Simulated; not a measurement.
# Run report: HF, single-point calculation

System: HF.
Method: RKS r2SCAN-D4/def2-TZVPP.

The geometry comes from this level: PBE0-D4/def2-TZVP.

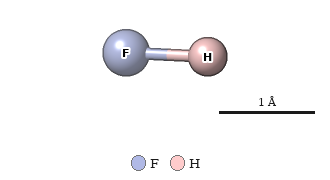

**Figure 1.** The input geometry (ball-and-stick view, seen at a tilt). Bond lengths as drawn: F–H 0.92 Å.

Input file
```yaml
crystal:
  periodic: [false, false, false]
  atoms:
    - {symbol: F, position_ang: [-1.489359, 1.110497, -1.698698]}
    - {symbol: H, position_ang: [-0.626052, 1.027313, -1.391847]}
basis:
  gaussian: {orbitals: def2-TZVPP}
hamiltonian: {xc: r2scan, dispersion: d4}
```

Machine: 4 threads of Arm Neoverse V1, 23 GiB of memory available, shared host.

Launched with:
```bash
dft run in.yaml --threads 4 --pin off --events-out ev --progress --plain --max-ram 9574MiB
```

The program's output
```
Functional definition: r2SCAN
  name "r2SCAN"
  cite "Furness, Kaplan, Ning, Perdew & Sun, J. Phys. Chem. Lett. 11, 8208 (2020) doi:10.1021/acs.jpclett.0c02405"
  cite "Furness, Kaplan, Ning, Perdew & Sun, J. Phys. Chem. Lett. 11, 9248 (2020) doi:10.1021/acs.jpclett.0c03077"
  parent r2scan
  parameter k0 = 0.174
  parameter k1 = 0.065
  parameter a1 = 4.9479
  exchange = r2scan_x(k0 = k0, k1 = k1, a1 = a1)
  correlation = r2scan_c
215 factors; their error is unknown
mean field evaluation 1: about -2731.7917 eV, gradient 3.4e1 eV
mean field evaluation 2: about -2729.4036 eV, gradient 5.5e1 eV
mean field evaluation 4: about -2733.2936 eV, gradient 3.1e-1 eV
mean field evaluation 8: about -2733.2926 eV, gradient 1.3e-3 eV
mean field -2733.29261558 eV, -100.4466509303 hartree, gradient 6.5e-6 eV, S^2 0.000000; 0 other end points of the search recorded, 0 dependent functions left out
reference -2733.29261876 eV, -100.4466510471 hartree; 5, 5 occupied and 40, 40 virtual orbitals, 215 factors
Total energy: -2733.29307629 eV, -100.4466678610 hartree
```

Summary

| quantity | value |
| --- | --- |
| outcome | converged |
| total energy | −2733.2931 eV |
| mean-field energy | −2733.2926 eV |
| dispersion energy | −0.0005 eV |
| SCF solution under orbital rotations | stable |
| peak memory | 0.44 GiB |

The r2SCAN-D4/def2-TZVPP run behind this (2 atoms in its input) needed 0.4 s of wall time on 4 threads of Arm Neoverse V1. The machine was shared with other jobs. The program was a development build.
